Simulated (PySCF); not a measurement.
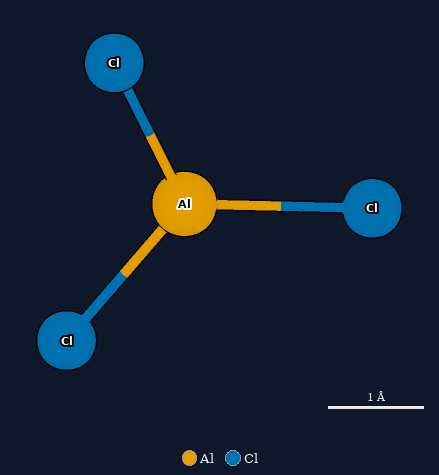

Figure 1. The structure (ball-and-stick view, seen at a tilt). Sticks mark near contacts.

## Excited-state calculation, with input and output: AlCl3

The run: excited-state calculation of AlCl3. Method and program: TDDFT (r2SCAN)/def2-SVP, RKS (PySCF 2.14.0).

The geometry comes from this level: GFN2-xTB.

**Input file (input.py)**
```python
# AlCl3
from pyscf import gto, dft, tdscf

mol = gto.M(
    atom='''
Al    -0.000170    -0.000246     0.000491
Cl     3.835350    -0.050815     0.024056
Cl    -1.873191     3.347196    -0.032050
Cl    -1.961989    -3.296155     0.007502
''',
    max_memory=1860,
    basis='def2-svp',
    unit='bohr',
    charge=0,
    spin=0,
    verbose=4,
)

myscf = dft.RKS(mol, xc='r2scan')
myscf.conv_tol = 1e-10
myscf.grids.level = 8
myscf.kernel()
if not myscf.converged:
    myscf = myscf.newton().run(myscf.mo_coeff, myscf.mo_occ)

energy = myscf.e_tot
print('E(%s) = %.9f' % ('R2SCAN', energy))

td = myscf.TDDFT()
td.nstates = 3
td.kernel()
td.analyze()
roots = td.e * 27.211386
osc = td.oscillator_strength()
print('state   eV      nm      f')
for i, (w, f) in enumerate(zip(roots, osc), 1):
    print('%3d %9.4f %8.1f %9.5f' % (i, w, 1239.842 / w, f))
```

Run as:
```bash
OMP_NUM_THREADS=1 python input.py
```

**The program's output**
```
PySCF version 2.14.0

[INPUT] num. atoms = 4
[INPUT] num. electrons = 64
[INPUT] charge = 0
[INPUT] spin (= nelec alpha-beta = 2S) = 0
[INPUT] symmetry False subgroup None
[INPUT] Mole.unit = bohr
[INPUT] Symbol           X                Y                Z      unit          X                Y                Z       unit  Magmom
[INPUT]  1 Al    -0.000089960126  -0.000130177594   0.000259826011 AA   -0.000170000000  -0.000246000000   0.000491000000 Bohr   0.0
[INPUT]  2 Cl     2.029579815902  -0.026890139973   0.012729886986 AA    3.835350000000  -0.050815000000   0.024056000000 Bohr   0.0
[INPUT]  3 Cl    -0.991249988900   1.771259843683  -0.016960129610 AA   -1.873191000000   3.347196000000  -0.032050000000 Bohr   0.0
[INPUT]  4 Cl    -1.038239866876  -1.744250109660   0.003969887436 AA   -1.961989000000  -3.296155000000   0.007502000000 Bohr   0.0

nuclear repulsion = 303.340581030978
number of shells = 32
number of NR pGTOs = 144
number of NR cGTOs = 72
basis = def2-svp
ecp = {}

******** <class 'pyscf.dft.rks.RKS'> ********
method = RKS
initial guess = minao
damping factor = 0
level_shift factor = 0
DIIS = <class 'pyscf.scf.diis.CDIIS'>
diis_start_cycle = 1
diis_space = 8
diis_damp = 0
SCF conv_tol = 1e-10
SCF conv_tol_grad = None
SCF max_cycles = 50
direct_scf = True
direct_scf_tol = 1e-13
XC library pyscf.dft.libxc version 7.0.0
    S. Lehtola, C. Steigemann, M. J.T. Oliveira, and M. A.L. Marques.,  SoftwareX 7, 1–5 (2018)
XC functionals = r2scan
    J. W. Furness, A. D. Kaplan, J. Ning, J. P. Perdew, and J. Sun.,  J. Phys. Chem. Lett. 11, 8208-8215 (2020)
    J. W. Furness, A. D. Kaplan, J. Ning, J. P. Perdew, and J. Sun.,  J. Phys. Chem. Lett. 11, 9248-9248 (2020)
    J. W. Furness, A. D. Kaplan, J. Ning, J. P. Perdew, and J. Sun.,  J. Phys. Chem. Lett. 11, 8208-8215 (2020)
    J. W. Furness, A. D. Kaplan, J. Ning, J. P. Perdew, and J. Sun.,  J. Phys. Chem. Lett. 11, 9248-9248 (2020)
radial grids:
    Treutler-Ahlrichs [JCP 102, 346 (1995); DOI:10.1063/1.469408] (M4) radial grids

becke partition: Becke, JCP 88, 2547 (1988); DOI:10.1063/1.454033
pruning grids: <function nwchem_prune>
grids dens level: 8
symmetrized grids: False
atomic radii adjust function: <function treutler_atomic_radii_adjust>
small_rho_cutoff = 0
Set gradient conv threshold to 1e-05
Initial guess from minao.
tot grids = 378592
init E= -1622.89969665041
  HOMO = -0.359072926467884  LUMO = -0.0664149654804989  gap/eV = 7.96363
cycle= 1 E= -1622.58365763934  delta_E= 0.316  |g|= 0.372  |ddm|= 2.29
  HOMO = -0.271112676038655  LUMO = -0.0544134637275639  gap/eV = 5.89669
cycle= 2 E= -1622.55896075813  delta_E= 0.0247  |g|= 0.474  |ddm|= 1.08
  HOMO = -0.298254309632359  LUMO = -0.0389968863362278  gap/eV = 7.05475
cycle= 3 E= -1622.6226510344  delta_E= -0.0637  |g|= 0.0569  |ddm|= 0.65
  HOMO = -0.303256997307578  LUMO = -0.0450639567211409  gap/eV = 7.02579
cycle= 4 E= -1622.62358458746  delta_E= -0.000934  |g|= 0.00852  |ddm|= 0.0712
  HOMO = -0.302482669009842  LUMO = -0.0440976086728314  gap/eV = 7.03102
cycle= 5 E= -1622.62360478236  delta_E= -2.02e-05  |g|= 0.000345  |ddm|= 0.0104
  HOMO = -0.302514345867926  LUMO = -0.0441341514762399  gap/eV = 7.03088
cycle= 6 E= -1622.62360480263  delta_E= -2.03e-08  |g|= 3.2e-05  |ddm|= 0.000521
  HOMO = -0.302506514816104  LUMO = -0.0441256632957161  gap/eV = 7.03090
cycle= 7 E= -1622.62360480289  delta_E= -2.61e-10  |g|= 4.63e-06  |ddm|= 6.34e-05
  HOMO = -0.302506944332798  LUMO = -0.0441266396236899  gap/eV = 7.03089
cycle= 8 E= -1622.6236048029  delta_E= -1.27e-11  |g|= 5.03e-07  |ddm|= 7.67e-06
  HOMO = -0.302506973140488  LUMO = -0.0441266628637199  gap/eV = 7.03089
Extra cycle  E= -1622.6236048029  delta_E= 2.27e-12  |g|= 5.77e-07  |ddm|= 1.4e-06
converged SCF energy = -1622.6236048029
E(R2SCAN) = -1622.623604803

******** <class 'pyscf.tdscf.rks.CasidaTDDFT'> for <class 'pyscf.dft.rks.RKS'> ********
nstates = 3 singlet
deg_eia_thresh = 1.000e-03
wfnsym = None
conv_tol = 1e-05
eigh lindep = 1e-12
eigh level_shift = 0
eigh max_cycle = 100

Excitation energies (eV)
[7.04969983 7.08440286 7.54481671]

** Singlet excitation energies and oscillator strengths **
      32 -> 33       -0.70559
      32 -> 34        0.70521
      31 -> 34        0.70081

** Transition electric dipole moments (AU) **
state          X           Y           Z        Dip. S.      Osc.
  1         0.0000     -0.0000      0.0000      0.0000      0.0000
  2        -0.0003      0.0002     -0.0000      0.0000      0.0000
  3         0.0013     -0.0008      0.0000      0.0000      0.0000

** Transition velocity dipole moments (imaginary part, AU) **
state          X           Y           Z        Dip. S.      Osc.
  1         0.0000     -0.0000     -0.0000      0.0000      0.0000
  2        -0.0001      0.0001     -0.0000      0.0000      0.0000
  3         0.0001     -0.0001      0.0000      0.0000      0.0000

** Transition magnetic dipole moments (imaginary part, AU) **
state          X           Y           Z
  1        -0.0004     -0.0003      0.0237
  2         0.0035     -0.0034     -0.5571
  3        -0.3813     -0.6398      0.0015
state   eV      nm      f
  1    7.0497    175.9   0.00000
  2    7.0844    175.0   0.00000
  3    7.5448    164.3   0.00000
```

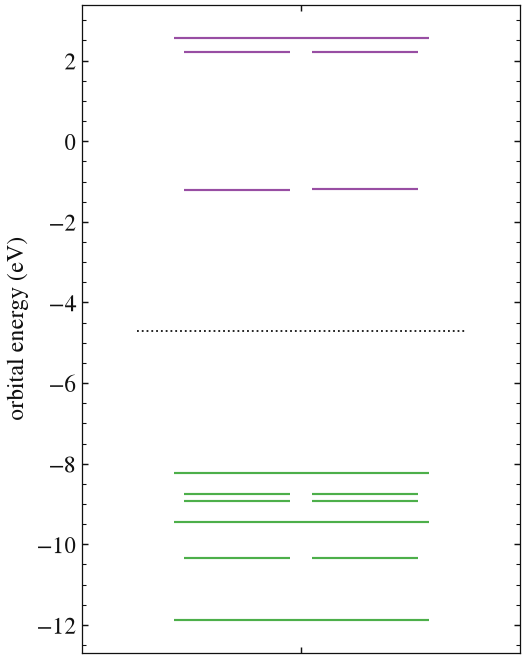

Figure 2. Orbital energies near the frontier; the dotted line parts filled from empty levels, and levels within 0.02 eV of each other stand side by side. Highest filled −8.23 eV, lowest empty −1.20 eV, 7.03 eV apart.

**Summary**

| quantity | value |
| --- | --- |
| outcome | converged |
| total energy | −1622.623605 hartree |
| basis functions | 72 |
| HOMO | −8.23 eV |
| LUMO | −1.20 eV |
| dipole moment | 0.00 D |
| lowest excitation | 7.05 eV |
| hardware | 1 thread of Intel Xeon @ 2.50GHz (Skylake/Cascade Lake), 16 GiB of memory available, shared host |
| wall time | 3.9 min |
| peak memory | 0.98 GiB |
